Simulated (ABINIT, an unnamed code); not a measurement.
**RbCl (Fm-3m): changed settings of a GW run in ABINIT**

Aim: change inputs of a GW run on RbCl (Fm-3m) and see what moves.

Program: ABINIT 10.8.3. Level of theory: PBE and many-body steps on it, plane waves. Results are calculated unless marked as measured.

## Step 1: The starting structure

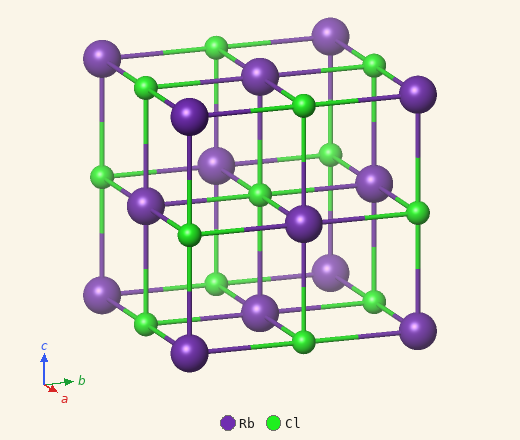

The cell as given, slightly off an axis (rubidium purple, chlorine green). This picture shows the conventional cell, with its axes. Some periodic images of atoms are drawn too.

As a file:

```cif
data_structure
_symmetry_space_group_name_H-M 'Fm-3m'
_symmetry_Int_Tables_number 225
_cell_length_a 6.5790
_cell_length_b 6.5790
_cell_length_c 6.5790
_cell_angle_alpha 90.000
_cell_angle_beta 90.000
_cell_angle_gamma 90.000
_cell_volume 284.76
loop_
_atom_site_label
_atom_site_type_symbol
_atom_site_symmetry_multiplicity
_atom_site_Wyckoff_symbol
_atom_site_fract_x
_atom_site_fract_y
_atom_site_fract_z
_atom_site_occupancy
Rb1 Rb 4 a 0.00000 0.00000 0.00000 1
Cl1 Cl 4 b 0.50000 0.00000 0.00000 1
```

The cell and positions come from the Crystallography Open Database and are kept as given unless a step says otherwise.

## Step 2: Screening, 4×4×4 mesh, 535 bands, screening to 283 eV

This step: ABINIT 10.8.3; RPA screening on PBE, plane waves, norm-conserving pseudopotentials.

The RPA dielectric matrix is built and inverted for each q.

The input, run.abi:

```
acell 3*1.0 Angstrom
rprim 
  0.000000000000 3.289500000000 3.289500000000
  3.289500000000 0.000000000000 3.289500000000
  3.289500000000 3.289500000000 -0.000000000000
ntypat 2
znucl 37 17
natom 2
typat 1 2
xred 
  0.000000000000 0.000000000000 0.000000000000
  0.500000000000 0.500000000000 0.500000000000
pp_dirpath "pseudos"
pseudos "Rb.upf, Cl.upf"
ecut 25
ngkpt 4 4 4
nshiftk 1
shiftk 0 0 0
kptopt 1
chksymbreak 0
istwfk *1
occopt 1
irdwfk 1
optdriver 3
nband 535
ecuteps 10.4
inclvkb 2
awtr 1
symchi 1
indata_prefix "in"
outdata_prefix "out"
tmpdata_prefix "tmp"
```

Command:

```console
$ OMP_NUM_THREADS=1 mpirun -n 4 abinit run.abi > log
```

Log:

```text
.Version 10.8.3 of ABINIT. v10.8.2 released Aug 2026.

 Symmetries : space group Fm -3 m (#225); Bravais cF (face-center cubic)
[... echo of the input left out ...]
== DATASET  1 ==================================================================
-   mpi_nproc: 4, omp_nthreads: 1 (-1 if OMP is not activated)

--- !DatasetInfo
iteration_state: {dtset: 1, }
dimensions: {natom: 2, nkpt: 8, mband: 535, nsppol: 1, nspinor: 1, nspden: 1, mpw: 2884, }
cutoff_energies: {ecut:  25.0, pawecutdg:  -1.0, }
electrons: {nelect:   1.60000000E+01, charge:   0.00000000E+00, occopt:   1.00000000E+00, tsmear:   1.00000000E-02, }

 SCREENING: Calculation of the susceptibility and dielectric matrices

 Based on a program developped by R.W. Godby, V. Olevano, G. Onida, and L. Reining.
 Incorporated in ABINIT by V. Olevano, G.-M. Rignanese, and M. Torrent.
.Using double precision arithmetic ; gwpc =  8

[... cell and pseudopotentials left out ...]
--------------------------------------------------------------------------------

 ==== K-mesh for the wavefunctions ====
 Number of points in the irreducible wedge :     8
[... list of points left out ...]
 Together with 48 symmetry operations and time-reversal symmetry
 yields    64 points in the full Brillouin Zone.

 ==== Q-mesh for the screening function ====
 Number of points in the irreducible wedge :     8
[... list of points left out ...]
 Together with 48 symmetry operations and time-reversal symmetry
 yields    64 points in the full Brillouin Zone.

 setmesh: FFT mesh size selected  =    36x   36x   36
          total number of points  =        46656

 vcoul_init : cutoff-mode = AUXILIARY_FUNCTION
 q-points for optical limit:   1
     1)      0.000010    0.000020    0.000030

- screening: taking advantage of time-reversal symmetry
- Maximum band index for partially occupied states nbvw = 8
- Remaining bands to be divided among processors   nbcw = 527
- Number of bands treated by each node ~131

 Number of electrons calculated from density =   16.0000; Expected =   16.0000
 average of density, n =  0.033305
 r_s =    1.9281
 omega_plasma =   17.6038 [eV]

 calculating chi0 at frequencies [eV] :
  1    0.000000E+00    0.000000E+00
  2    0.000000E+00    1.760384E+01

--------------------------------------------------------------------------------
  q-point number  1        q = ( 0.000000, 0.000000, 0.000000) [r.l.u.]
--------------------------------------------------------------------------------
[... chi0 elements left out ...]
 For q-point:  0.000010 0.000020 0.000030
  dielectric constant =   2.1892
  dielectric constant without local fields =   2.6010

  Average fulfillment of the sum rule on Im[epsilon] for q-point    1 :     94.98  [%]
[... wings left out ...]
  q-point number  2        q = ( 0.250000, 0.000000, 0.000000) [r.l.u.]
--------------------------------------------------------------------------------
[... chi0 elements left out ...]
  Average fulfillment of the sum rule on Im[epsilon] for q-point    2 :     95.81  [%]

 [... 6 further q-points ...]
```

Elapsed: 4.9 min, on 4 MPI ranks of Intel Xeon Platinum 8488C (Sapphire Rapids), shared host; peak memory 4 GiB; 20 min of CPU time.

Numbers from this step:

```
ε∞ with local fields, on this mesh, along the program's q direction : 2.189
the same without local fields                                       : 2.601
plasma frequency                                                    : 17.60 eV
plane waves in the screening matrix                                 : 749
```

Local fields lower ε∞ by 16 %.

## Step 3: Base

The self-energy is evaluated for the states that the input lists, and the levels follow from it, in one-shot runs by the linearised quasiparticle equation.

This step: G0W0 on PBE, plane waves, norm-conserving pseudopotentials.

run.abi, as its differences from that of step 2:

```diff
@@ -23,8 +23,15 @@
 irdwfk 1
-optdriver 3
+optdriver 4
 nband 535
+gwcalctyp 0
+ecutsigx 25
+symsigma 1
+nkptgw 1
+kptgw 
+  0.0000000000 0.0000000000 0.0000000000
+bdgw 
+  6 12
 ecuteps 10.4
-inclvkb 2
-awtr 1
-symchi 1
+irdscr 1
+ppmodel 1
 indata_prefix "in"
```

Log:

```text
.Version 10.8.3 of ABINIT. v10.8.2 released Aug 2026.

 Symmetries : space group Fm -3 m (#225); Bravais cF (face-center cubic)
[... echo of the input left out ...]
== DATASET  1 ==================================================================
-   mpi_nproc: 4, omp_nthreads: 1 (-1 if OMP is not activated)

--- !DatasetInfo
iteration_state: {dtset: 1, }
dimensions: {natom: 2, nkpt: 8, mband: 535, nsppol: 1, nspinor: 1, nspden: 1, mpw: 2884, }
cutoff_energies: {ecut:  25.0, pawecutdg:  -1.0, }
electrons: {nelect:   1.60000000E+01, charge:   0.00000000E+00, occopt:   1.00000000E+00, tsmear:   1.00000000E-02, }

 SIGMA: Calculation of the GW corrections

 Based on a program developped by R.W. Godby, V. Olevano, G. Onida, and L. Reining.
 Incorporated in ABINIT by V. Olevano, G.-M. Rignanese, and M. Torrent.
.Using double precision arithmetic ; gwpc =  8

[... cell and pseudopotentials left out ...]
--------------------------------------------------------------------------------

 ==== K-mesh for the wavefunctions ====
 Number of points in the irreducible wedge :     8
[... list of points left out ...]
 Together with 48 symmetry operations and time-reversal symmetry
 yields    64 points in the full Brillouin Zone.

 ==== Q-mesh for screening function ====
 Number of points in the irreducible wedge :     8
[... list of points left out ...]
 Together with 48 symmetry operations and time-reversal symmetry
 yields    64 points in the full Brillouin Zone.

 vcoul_init : cutoff-mode = AUXILIARY_FUNCTION
 q-points for optical limit:   1
     1)      0.000010    0.000020    0.000030
 setmesh: FFT mesh size selected  =    40x   40x   40
          total number of points  =        64000

 Number of electrons calculated from density =   16.0000; Expected =   16.0000
 average of density, n =  0.033305
 r_s =    1.9281
 omega_plasma =   17.6038 [eV]

 === KS Band Gaps ===
  >>>> For spin  1
   Minimum direct gap =   5.0027 [eV], located at k-point      :   0.0000  0.0000  0.0000
   Fundamental gap    =   5.0027 [eV], Top of valence bands at :   0.0000  0.0000  0.0000
                                       Bottom of conduction at :   0.0000  0.0000  0.0000
 SIGMA fundamental parameters:
 PLASMON POLE MODEL  1
 number of plane-waves for SigmaX                 2837
 number of plane-waves for SigmaC and W            749
 number of plane-waves for wavefunctions          2837
 number of bands                                   535
 number of independent spin polarizations            1
 number of spinorial components                      1
 number of k-points in IBZ                           8
 number of q-points in IBZ                           8
 number of symmetry operations                      48
 number of k-points in BZ                           64
 number of q-points in BZ                           64
 number of frequencies for dSigma/dE                 9
 frequency step for dSigma/dE [eV]                0.25
 number of omega for Sigma on real axis              0
 max omega for Sigma on real axis  [eV]           0.00
 zcut for avoiding poles [eV]                     0.10

 EPSILON^-1 parameters (SCR file):
 dimension of the eps^-1 matrix on file            749
 dimension of the eps^-1 matrix used               749
 number of plane-waves for wavefunctions          2837
 number of bands                                   535
 number of q-points in IBZ                           8
 number of frequencies                               2
 number of real frequencies                          1
 number of imag frequencies                          1

 matrix elements of self-energy operator (all in [eV])

 Perturbative Calculation

--- !SelfEnergy_ee
iteration_state: {dtset: 1, }
kpoint     : [   0.000,    0.000,    0.000, ]
spin       : 1
KS_gap     :    5.003
QP_gap     :    7.926
Delta_QP_KS:    2.923
data: !SigmaeeData |
     Band     E0 <VxcDFT>   SigX SigC(E0)      Z dSigC/dE  Sig(E)    E-E0       E
        6  -1.409 -14.024 -18.548   1.620   0.804  -0.243 -16.360  -2.335  -3.745
        7  -1.409 -14.024 -18.548   1.620   0.804  -0.243 -16.360  -2.335  -3.745
        8  -1.409 -14.024 -18.548   1.620   0.804  -0.243 -16.360  -2.335  -3.745
        9   3.594  -6.590  -3.001  -2.917   0.874  -0.144  -6.003   0.588   4.181
       10   6.578  -7.734  -3.429  -2.967   0.871  -0.148  -6.569   1.165   7.743
       11   6.578  -7.734  -3.429  -2.967   0.871  -0.148  -6.569   1.165   7.743
       12   6.578  -7.734  -3.429  -2.967   0.871  -0.148  -6.569   1.165   7.743

== END DATASET(S) ==============================================================
================================================================================

 -outvars: echo values of variables after computation  --------
           etotal      0.0000000000E+00
            nband         535
             nkpt           8
          spgroup         225
 [... the other variables as echoed above ...]

 Calculation completed.
```

Run time: 2.7 min. Hardware: 4 MPI ranks; peak memory 4.7 GiB.

This step gave:

| Quantity | Value |
| --- | --- |
| G0W0 gap on the points computed | 7.926 eV |
| starting gap on the mesh | 5.003 eV |
| k of the valence top | 0, 0, 0 |
| k of the conduction bottom | 0, 0, 0 |
| Z at the valence top | 0.804 |
| Z at the conduction bottom | 0.874 |
| least direct G0W0 gap on the computed points | 7.926 eV |

The gap on the mesh goes from 5.00 eV to 7.93 eV, a correction of +2.92 eV.

## Step 4: Broadening of the poles

run.abi, as its differences from that of step 3:

```diff
@@ -36,2 +36,3 @@
 ppmodel 1
+zcut 0.01 eV
 indata_prefix "in"
```

Log:

```text
.Version 10.8.3 of ABINIT. v10.8.2 released Aug 2026.

 Symmetries : space group Fm -3 m (#225); Bravais cF (face-center cubic)
[... echo of the input left out ...]
== DATASET  1 ==================================================================
-   mpi_nproc: 4, omp_nthreads: 1 (-1 if OMP is not activated)

--- !DatasetInfo
iteration_state: {dtset: 1, }
dimensions: {natom: 2, nkpt: 8, mband: 535, nsppol: 1, nspinor: 1, nspden: 1, mpw: 2884, }
cutoff_energies: {ecut:  25.0, pawecutdg:  -1.0, }
electrons: {nelect:   1.60000000E+01, charge:   0.00000000E+00, occopt:   1.00000000E+00, tsmear:   1.00000000E-02, }

 SIGMA: Calculation of the GW corrections

 Based on a program developped by R.W. Godby, V. Olevano, G. Onida, and L. Reining.
 Incorporated in ABINIT by V. Olevano, G.-M. Rignanese, and M. Torrent.
.Using double precision arithmetic ; gwpc =  8

[... cell and pseudopotentials left out ...]
--------------------------------------------------------------------------------

 ==== K-mesh for the wavefunctions ====
 Number of points in the irreducible wedge :     8
[... list of points left out ...]
 Together with 48 symmetry operations and time-reversal symmetry
 yields    64 points in the full Brillouin Zone.

 ==== Q-mesh for screening function ====
 Number of points in the irreducible wedge :     8
[... list of points left out ...]
 Together with 48 symmetry operations and time-reversal symmetry
 yields    64 points in the full Brillouin Zone.

 vcoul_init : cutoff-mode = AUXILIARY_FUNCTION
 q-points for optical limit:   1
     1)      0.000010    0.000020    0.000030
 setmesh: FFT mesh size selected  =    40x   40x   40
          total number of points  =        64000

 Number of electrons calculated from density =   16.0000; Expected =   16.0000
[...]
number of q-points in BZ                           64
 number of frequencies for dSigma/dE                 9
 frequency step for dSigma/dE [eV]                0.25
 number of omega for Sigma on real axis              0
 max omega for Sigma on real axis  [eV]           0.00
 zcut for avoiding poles [eV]                     0.01

 EPSILON^-1 parameters (SCR file):
 dimension of the eps^-1 matrix on file            749
 dimension of the eps^-1 matrix used               749
 number of plane-waves for wavefunctions          2837
 number of bands                                   535
 number of q-points in IBZ                           8
 number of frequencies                               2
 number of real frequencies                          1
 number of imag frequencies                          1

 matrix elements of self-energy operator (all in [eV])

 Perturbative Calculation

--- !SelfEnergy_ee
iteration_state: {dtset: 1, }
kpoint     : [   0.000,    0.000,    0.000, ]
spin       : 1
KS_gap     :    5.003
QP_gap     :    7.926
Delta_QP_KS:    2.923
data: !SigmaeeData |
     Band     E0 <VxcDFT>   SigX SigC(E0)      Z dSigC/dE  Sig(E)    E-E0       E
        6  -1.409 -14.024 -18.548   1.620   0.804  -0.243 -16.360  -2.335  -3.744
        7  -1.409 -14.024 -18.548   1.620   0.804  -0.243 -16.360  -2.335  -3.744
        8  -1.409 -14.024 -18.548   1.620   0.804  -0.243 -16.360  -2.335  -3.744
        9   3.594  -6.590  -3.001  -2.917   0.874  -0.144  -6.003   0.588   4.181
       10   6.578  -7.734  -3.429  -2.968   0.871  -0.148  -6.569   1.165   7.743
       11   6.578  -7.734  -3.429  -2.968   0.871  -0.148  -6.569   1.165   7.743
       12   6.578  -7.734  -3.429  -2.968   0.871  -0.148  -6.569   1.165   7.743

== END DATASET(S) ==============================================================
================================================================================

 -outvars: echo values of variables after computation  --------
           etotal      0.0000000000E+00
            nband         535
             nkpt           8
          spgroup         225
 [... the other variables as echoed above ...]

 Calculation completed.
```

It took 2.7 min on 4 MPI ranks; peak memory 4.7 GiB.

This step gave:

```yaml
g0w0_gap_on_the_points_computed: 7.925 eV
starting_gap_on_the_mesh: 5.003 eV
k_of_the_valence_top: 0, 0, 0
k_of_the_conduction_bottom: 0, 0, 0
z_at_the_valence_top: 0.804
z_at_the_conduction_bottom: 0.874
least_direct_g0w0_gap_on_the_computed_points: 7.925 eV
```

Against G0W0 in ABINIT (4×4×4 mesh, 535 bands, screening to 283 eV, Godby-Needs plasmon pole), the gap moves by −0.001 eV.

## Step 5: Exchange cutoff of one hartree

run.abi, as its differences from that of step 4:

```diff
@@ -26,3 +26,3 @@
 gwcalctyp 0
-ecutsigx 25
+ecutsigx 1
 symsigma 1
@@ -36,3 +36,2 @@
 ppmodel 1
-zcut 0.01 eV
 indata_prefix "in"
```

Log:

```text
.Version 10.8.3 of ABINIT. v10.8.2 released Aug 2026.

 Symmetries : space group Fm -3 m (#225); Bravais cF (face-center cubic)
[... echo of the input left out ...]
== DATASET  1 ==================================================================
-   mpi_nproc: 4, omp_nthreads: 1 (-1 if OMP is not activated)

--- !DatasetInfo
iteration_state: {dtset: 1, }
dimensions: {natom: 2, nkpt: 8, mband: 535, nsppol: 1, nspinor: 1, nspden: 1, mpw: 2884, }
cutoff_energies: {ecut:  25.0, pawecutdg:  -1.0, }
electrons: {nelect:   1.60000000E+01, charge:   0.00000000E+00, occopt:   1.00000000E+00, tsmear:   1.00000000E-02, }

 SIGMA: Calculation of the GW corrections

 Based on a program developped by R.W. Godby, V. Olevano, G. Onida, and L. Reining.
 Incorporated in ABINIT by V. Olevano, G.-M. Rignanese, and M. Torrent.
.Using double precision arithmetic ; gwpc =  8

[... cell and pseudopotentials left out ...]
--------------------------------------------------------------------------------

 ==== K-mesh for the wavefunctions ====
 Number of points in the irreducible wedge :     8
[... list of points left out ...]
 Together with 48 symmetry operations and time-reversal symmetry
 yields    64 points in the full Brillouin Zone.

 ==== Q-mesh for screening function ====
 Number of points in the irreducible wedge :     8
[... list of points left out ...]
 Together with 48 symmetry operations and time-reversal symmetry
 yields    64 points in the full Brillouin Zone.

 vcoul_init : cutoff-mode = AUXILIARY_FUNCTION
 q-points for optical limit:   1
     1)      0.000010    0.000020    0.000030
 setmesh: FFT mesh size selected  =    24x   24x   24
          total number of points  =        13824

 Number of electrons calculated from density =   16.0000; Expected =   16.0000
[...]
number of q-points in BZ                           64
 number of frequencies for dSigma/dE                 9
 frequency step for dSigma/dE [eV]                0.25
 number of omega for Sigma on real axis              0
 max omega for Sigma on real axis  [eV]           0.00
 zcut for avoiding poles [eV]                     0.10

 EPSILON^-1 parameters (SCR file):
 dimension of the eps^-1 matrix on file            749
 dimension of the eps^-1 matrix used                15
 number of plane-waves for wavefunctions          2837
 number of bands                                   535
 number of q-points in IBZ                           8
 number of frequencies                               2
 number of real frequencies                          1
 number of imag frequencies                          1

 matrix elements of self-energy operator (all in [eV])

 Perturbative Calculation

--- !SelfEnergy_ee
iteration_state: {dtset: 1, }
kpoint     : [   0.000,    0.000,    0.000, ]
spin       : 1
KS_gap     :    5.003
QP_gap     :    5.086
Delta_QP_KS:    0.083
data: !SigmaeeData |
     Band     E0 <VxcDFT>   SigX SigC(E0)      Z dSigC/dE  Sig(E)    E-E0       E
        6  -1.409 -14.024 -14.038   2.241   0.852  -0.173 -12.126   1.899   0.489
        7  -1.409 -14.024 -14.038   2.241   0.852  -0.173 -12.126   1.899   0.489
        8  -1.409 -14.024 -14.038   2.241   0.852  -0.173 -12.126   1.899   0.489
        9   3.594  -6.590  -1.585  -2.757   0.882  -0.134  -4.609   1.981   5.575
       10   6.578  -7.734  -2.015  -2.699   0.879  -0.137  -5.077   2.657   9.235
       11   6.578  -7.734  -2.015  -2.699   0.879  -0.137  -5.077   2.657   9.235
       12   6.578  -7.734  -2.015  -2.699   0.879  -0.137  -5.077   2.657   9.235

== END DATASET(S) ==============================================================
================================================================================

 -outvars: echo values of variables after computation  --------
           etotal      0.0000000000E+00
            nband         535
             nkpt           8
          spgroup         225
 [... the other variables as echoed above ...]

 Calculation completed.
```

Wall time 4.6 s (4 MPI ranks); peak memory 0.72 GiB.

The run ended normally, though the input holds a fault or crude settings.

The fault put into this input: exchange cutoff of one hartree. It printed a gap of 5.09 eV, an artefact of the input.

## Step 6: The runs together

Times are wall times on 4 MPI ranks of Intel Xeon Platinum 8488C (Sapphire Rapids), shared host, good to a factor of about two. A run's time includes the screening step that it read.

```
                    run   mesh  bands  screening cutoff (eV)  DFT gap (eV)  gap on the mesh (eV)  direct (eV)  ε∞ used     time
                   base  4×4×4    535                    283         5.003                 7.926        7.926     2.19  7.7 min
broadening of the poles  4×4×4    535                    283         5.003                 7.925        7.925     2.19  7.6 min
```

## Step 7: Summary of results

```
base                    : 7.926 eV
broadening of the poles : 7.925 eV
known limits            : not at the basis limit; no spin-orbit coupling
```

In words: Broadening of the poles: no change against base (keys changed: zcut). Bands and cutoff are finite, so the gap is not at the basis limit. The miss can reach some tenths of an eV and take either sign; the mesh is an error of its own. In the G0W0 runs levels were corrected at 1 k point alone, so a gap called «on the mesh» is the least over those, and an edge elsewhere would be missed. The many-body steps are scalar-relativistic: spin-orbit coupling is not in them.

[Paths, hosts, dates, memory and timing lines, banners, echoed tables and standing remarks are left out of the program output.]

[Logs are printed without paths, hosts, clocks, repeated set-up lines and the standing remarks that a program may print on its own settings, such as how far it seeks lower states.]

[Runs of the session that timed out or met a known fault of the program may be left out.]

[Hosts, paths, dates, database ids (printed as entryN), source tags and the programs' standing remarks are cut or masked in the printed files.]

[G0W0 gaps are taken among the corrected bands and points alone; a level outside them can change the order at an edge.]

[Where the unnamed code stands beside ABINIT at settings called matched, ABINIT's density can come from a denser mesh and the files from another edition; pairs whose starting gaps differed by over 0.03 eV were left out, so agreement reads better than it is.]
